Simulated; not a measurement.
# Single-point calculation of Ge

System: Ge (slab, 4 atoms in the cell).
Method: DFT PBE+D3(BJ), scalar-relativistic, plane waves, PAW, PAW set soft_1, no spin polarisation.

The structure derives from an entry of the Crystallography Open Database. Figures and captions count atoms from 1; the log counts them from 0 in places.

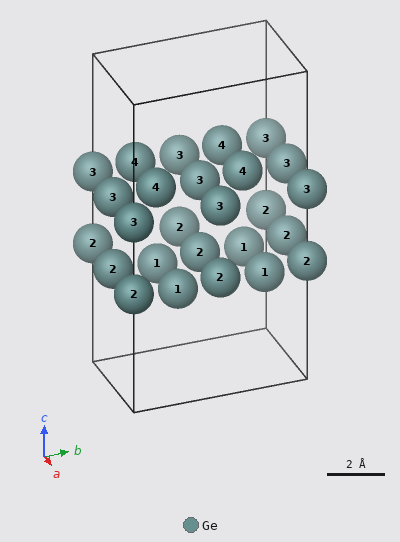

**Figure 1.** The structure as given in the input (spheres-only view of the 2 × 2 repeat of the cell, with the vacuum cut short, seen slightly off an axis; atoms are numbered from 1 in the order of the input). An atom can appear more than once, as a periodic image.

## Key numbers

- outcome: converged
- electrons treated: 56
- free energy: −17179.3300 eV
- work function, top face: 4.55 eV
- work function, bottom face: 4.62 eV
- Fermi energy: −0.781 eV
- gap on the k-point mesh: none (metallic)
- work function (upper face): 4.55 eV
- largest force (length of the vector): 0.239 eV/Å
- hardware: 1 thread of Arm Neoverse V1, 24 GiB of memory available, shared host
- wall time: 10 s
- peak memory: 0.42 GiB

## Input file
```yaml
crystal:
  lattice:
    - [4.0303587933, 0.0, 0.0]
    - [-2.0151793967, 3.4903931014, 0.0]
    - [0.0, 0.0, 21.4984134729]
  atoms:
    - { symbol: Ge, position: [0.3333333333, 0.6666666667, 0.1860602414] }
    - { symbol: Ge, position: [0.0, 0.0, 0.2243278812] }
    - { symbol: Ge, position: [0.0, 0.0, 0.3459155542] }
    - { symbol: Ge, position: [0.6666666667, 0.3333333333, 0.3813496974] }
basis:
  ecutwfc: 420
kpoints:
  mp_grid: { grid: [9, 9, 1] }
hamiltonian:
  xc: pbe
  pseudopotentials: { kind: paw, paw: { folder: soft_1 } }
  dispersion: d3bj
scf:
  occupations: { method: gaussian, width: 0.1 }
output:
  forces: true
  eigenvalues: true
efield:
  axis: 3
  dipole_correction: true
  ramp_width: 0.04
```

Command:
```bash
dft run input.yaml --threads 1 --pin off --max-ram 3072MiB --backend cpu --events-out ev --progress --plain --runs-dir out
```

## Output
```
Engine: dft, aarch64-unknown-linux-gnu
Pseudopotentials: kind: paw
Pseudopotential: Ge, paw, valence charge 14, recommended cutoff 420 eV (normal), [file]
Functional definition: PBE
  parameter kappa = 0.804
  parameter beta = 0.06672455060314922
  exchange = pbe_x(kappa = kappa, mu = beta*pi^2/3)
  correlation = pbe_c(beta = beta)
Crystal: 4 atoms, lattice volume = 302.430 Å³
Basis set: ecut = 420 eV, 5951 PW (Γ), exchange–correlation on 54×54×288 points (8 copies of the dense FFT grid, shifted against one another)
Bands: 34, of which v1, the nominal top of the filled ones, is band 28 counted from 1 (27 counted from 0)
Symmetry: 6 space group operations
Space group: P3m1 (ITA 156), of the structure as read, at distance tolerance 6.7e-5 Å
k-points: 12 of 81 (time reversal used)
Non-local potential: Ge, projectors of the file, l = 0: 2, l = 1: 2, l = 2: 3, l = 3: 1
PAW form: soft (Blöchl's): semilocal exchange-correlation on the pseudo side does not see the compensation charge
PAW one-centre angular grid: Ge, 590 points (default); XC on 64 Gauss nodes
Initial density: superposition of atomic densities (neutral atoms: chi_scale 0, normalization atom)
Initial wavefunctions: pseudopotential atomic-orbital guess
Functional: x = pbe(κ = 0.804, μ = 0.2195149727645171), c = pbe(β = 0.06672455060314922)
iter 1 solved again at ethr=1.90e-3 eV; its pass at ethr=3.10e-3 eV (dr2=1.06e0 eV) is discarded
SCF iter   1: F=—  HF=-17179.514327 eV  |F-HF|=—  |Δ(HF+E_count)|=         —  Δρ=1.70e-2  dr2=1.07e0  ethr=1.90e-3  p=-0.000 e·Å  D=-2.13e-7 V/Å  ΔV_dip=0.00 eV  dr2_dipole=1.00e-2  V_vac-E_F(+/−)=5.84/5.84 eV  ⟨swp⟩=1.0  Hψ=2251  notcnv=0
efield: sawtooth ramp at fractional position 0.7637 (placed from the atoms, in the widest stretch of the axis that holds none; the zero of the levels goes with the place), width 0.0400; the density the first Hamiltonian is built on has a dipole p = -0.000 e·Å; the dipole correction subtracts the counter field D = -2.13e-7 V/Å, which shifts the + side's vacuum level by +0.00 eV against the − side's; the planar-averaged density in the ramp window peaks in size at 7.3e-7 e/Å³
preconditioner: auto → LDOS  [metal: Δε(μ)=0.044 eV  Ē_g=22.017 eV  σ=0.100 eV  W_gap=0.24  n_scr=56 (ndim 8)  ℏωp=16.0 eV  f_vac=0.629  D(μ)=0.62/eV (n_scr^D=4)  β→1.0]
SCF iter   2: F=—  HF=-17179.388424 eV  |F-HF|=—  |Δ(HF+E_count)|=   1.26e-1  Δρ=5.28e-3  dr2=4.20e-1  ethr=1.90e-3  p=0.021 e·Å  D=1.28e-2 V/Å  ΔV_dip=-0.28 eV  dr2_dipole=6.75e-2  V_vac-E_F(+/−)=4.00/4.27 eV  ⟨swp⟩=3.8  Hψ=908  notcnv=0  defer=10
SCF iter   3: F=—  HF=-17179.349092 eV  |F-HF|=—  |Δ(HF+E_count)|=   3.93e-2  Δρ=2.82e-3  dr2=2.36e-1  ethr=7.50e-4  p=-0.018 e·Å  D=-1.09e-2 V/Å  ΔV_dip=0.23 eV  dr2_dipole=7.61e-2  V_vac-E_F(+/−)=4.84/4.61 eV  ⟨swp⟩=3.5  Hψ=635  notcnv=0  defer=16
SCF iter   4: F=—  HF=-17179.337207 eV  |F-HF|=—  |Δ(HF+E_count)|=   1.19e-2  Δρ=1.56e-3  dr2=5.42e-2  ethr=4.21e-4  p=0.014 e·Å  D=8.23e-3 V/Å  ΔV_dip=-0.18 eV  dr2_dipole=1.07e-2  V_vac-E_F(+/−)=4.62/4.80 eV  ⟨swp⟩=2.2  Hψ=478  notcnv=0  defer=14
SCF iter   5: F=—  HF=-17179.330971 eV  |F-HF|=—  |Δ(HF+E_count)|=   6.24e-3  Δρ=6.75e-4  dr2=6.67e-3  ethr=9.68e-5  p=0.009 e·Å  D=5.35e-3 V/Å  ΔV_dip=-0.11 eV  dr2_dipole=1.96e-3  V_vac-E_F(+/−)=4.57/4.69 eV  ⟨swp⟩=2.0  Hψ=442  notcnv=0  defer=14
SCF iter   6: F=—  HF=-17179.330052 eV  |F-HF|=—  |Δ(HF+E_count)|=   9.19e-4  Δρ=1.87e-4  dr2=5.31e-4  ethr=1.19e-5  p=0.006 e·Å  D=3.43e-3 V/Å  ΔV_dip=-0.07 eV  dr2_dipole=1.43e-4  V_vac-E_F(+/−)=4.56/4.64 eV  ⟨swp⟩=1.9  Hψ=409  notcnv=0  defer=14
SCF iter   7: F=—  HF=-17179.330014 eV  |F-HF|=—  |Δ(HF+E_count)|=   3.83e-5  Δρ=2.91e-5  dr2=8.29e-6  ethr=9.48e-7  p=0.005 e·Å  D=3.00e-3 V/Å  ΔV_dip=-0.06 eV  dr2_dipole=1.91e-6  V_vac-E_F(+/−)=4.56/4.62 eV  ⟨swp⟩=2.0  Hψ=463  notcnv=0  defer=14
SCF iter   8: F=—  HF=-17179.330010 eV  |F-HF|=—  |Δ(HF+E_count)|=   4.19e-6  Δρ=8.41e-6  dr2=3.14e-7  ethr=1.48e-8  p=0.005 e·Å  D=2.94e-3 V/Å  ΔV_dip=-0.06 eV  dr2_dipole=3.25e-8  V_vac-E_F(+/−)=4.55/4.62 eV  ⟨swp⟩=2.1  Hψ=750  notcnv=0  defer=13
SCF iter   9: F=-17179.330010 eV  HF=-17179.330010 eV  |F-HF|=8.93e-9  |Δ(HF+E_count)|=   1.37e-7  Δρ=2.41e-6  dr2=3.11e-8  ethr=1.79e-10  p=0.005 e·Å  D=2.93e-3 V/Å  ΔV_dip=-0.06 eV  dr2_dipole=2.14e-9  V_vac-E_F(+/−)=4.55/4.62 eV  ⟨swp⟩=13.9  Hψ=2040  notcnv=0
SCF 1 converged in 9 iterations: F = -17179.330010 eV  dr2 = 3.11e-8
  greatest PAW one-centre occupation: 0.998 electrons in one spin orbital (limit 2), on the Ge atom at site 0 (counted from 0), in its partial waves of l = 2
```

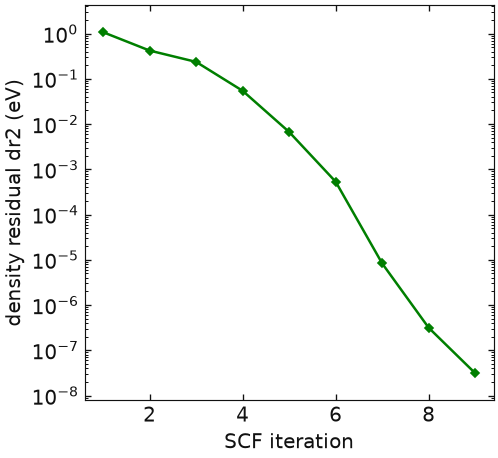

**Figure 2.** Convergence of the self-consistent field: density residual dr2 against the SCF iteration. The residual falls at every step.

```
SCF converged after 9 iterations
Free energy (F): -17179.330010 eV
Harris-Foulkes:  -17179.330010 eV  (|F-HF|=8.93e-9)
Internal energy: -17179.327615 eV  (E = F + TS)
E sigma→0 (E₀):  -17179.328813 eV
Entropy (-TS):   -0.002395 eV (-0.599 meV/atom)
Fermi energy:    -0.781328 eV
Dipole field:    D = 0.002878 V/Å  (p = 0.004811 e·Å, saw-weighted, corrected)
Work function:   Φ+ = 4.5543 eV   Φ− = 4.6162 eV
Levels:          The Fermi level and band energies are counted from a zero that moves with the ramp; work functions are not
--- Per-component energies (eV) ---
  E_band       = -1091.546734
  E_kinetic    = 367.052105
  E_local      = -45653.069490  (includes V_loc(G=0)·N_el)
  E_nonlocal   = 864.499973
  E_hartree    = 22370.074292
  E_xc         = -284.914132
  E_vxc        = -257.630409  (∫ρ·V_xc dr)
  E_paw        = -8045.773536  (= ΣΔE_a)
  E_vpaw       = -1152.536928  (= ΣTr[D̂ρ^β])
  E_aug_tail   = 0.000063  (compensation charges beyond the density's cutoff)
  E_efield     = 0.000007  (sawtooth field / dipole correction)
  E_vefield    = -0.002441  (∫n·V_field dr)
  E_ewald      = 13203.661602
  E_disp       = -0.858499  (pairwise vdW)
  E_smearing   = -0.002395  (= −TS)
  E_closure    = -0.000000  (closes the sum)
  Σ components = -17179.330010   (vs F -17179.330010, Δ=0.00e0)
--- Forces (eV/Å), atoms counted from 1 ---
  atom   1  Ge    -0.00000000    -0.00000000     0.20908747
  atom   2  Ge     0.00000000     0.00000000    -0.23933879
  atom   3  Ge    -0.00000000    -0.00000000     0.01542773
  atom   4  Ge     0.00000000     0.00000000     0.01487944
  max |Σ_I F_I| component: 5.58e-5 eV/Å
--- Band table (eV; the first three rows and the last of 12) ---
  k-point 0: bands = ["-25.2214", "-25.2214", "-25.2093", "-25.1675", "-25.1675", "-25.1143", "-25.1143", "-25.0700", "-25.0572", "-25.0572", "-25.0372", "-24.9701", "-24.9701", "-24.9583", "-24.9350", "-24.9350", "-24.8662", "-24.8662", "-24.8302", "-24.8302", "-12.3794", "-11.4873", "-6.0436", "-2.9869", "-1.3264", "-1.3264", "-0.7231", "-0.7231", "-0.1310", "0.3876", "0.8973", "2.9174", "2.9174", "3.3872"]
  k-point 1: bands = ["-25.2290", "-25.2240", "-25.2074", "-25.1630", "-25.1617", "-25.1155", "-25.1146", "-25.0697", "-25.0547", "-25.0529", "-25.0344", "-24.9801", "-24.9792", "-24.9548", "-24.9299", "-24.9259", "-24.8750", "-24.8743", "-24.8271", "-24.8228", "-12.2468", "-11.3529", "-6.0694", "-3.3731", "-2.5150", "-1.6094", "-1.5889", "-0.9636", "0.7087", "1.0551", "1.4236", "2.7804", "3.2914", "3.3449"]
  k-point 2: bands = ["-25.2386", "-25.2284", "-25.2084", "-25.1541", "-25.1524", "-25.1169", "-25.1128", "-25.0735", "-25.0450", "-25.0435", "-25.0304", "-24.9965", "-24.9932", "-24.9437", "-24.9253", "-24.9114", "-24.8905", "-24.8887", "-24.8252", "-24.8106", "-11.8564", "-10.9567", "-6.3789", "-4.7370", "-3.5780", "-2.1493", "-1.7460", "-1.4639", "0.2606", "1.3679", "1.6137", "3.4589", "3.9764", "4.0532"]
  k-point 11: bands = ["-25.2488", "-25.2455", "-25.2111", "-25.1426", "-25.1344", "-25.1043", "-25.0990", "-25.0921", "-25.0344", "-25.0311", "-25.0119", "-24.9955", "-24.9917", "-24.9839", "-24.9276", "-24.9019", "-24.8964", "-24.8824", "-24.8660", "-24.7724", "-9.8122", "-8.8912", "-8.7254", "-8.2268", "-4.4348", "-4.2522", "-2.7858", "-0.8774", "-0.8697", "1.9773", "3.5110", "3.5341", "5.5338", "5.5351"]
```

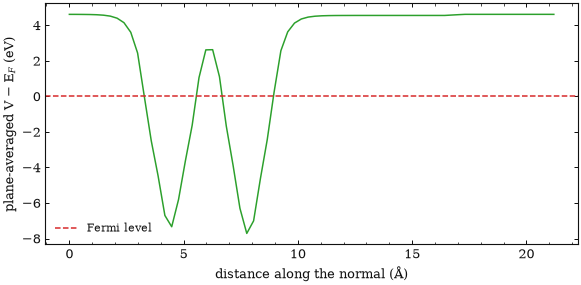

**Figure 3.** Plane average of the electrostatic potential energy of an electron across the cell, from the Fermi level. The vacuum level lies 4.55 eV above the Fermi level on the upper side and 4.62 eV on the lower.

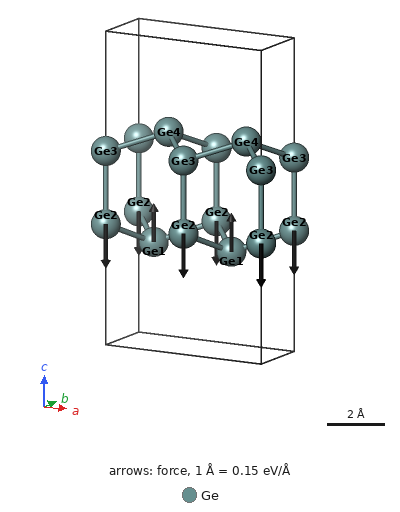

**Figure 4.** Forces on the atoms as black arrows (ball-and-stick view of the 2 × 1 repeat of the cell, with the vacuum cut short, seen slightly off an axis; atoms are numbered from 1 in the order of the input); the smallest are left out. The largest act on Ge2 (0.24 eV/Å); Ge1 (0.21 eV/Å). The geometry is not a stationary point of this energy.
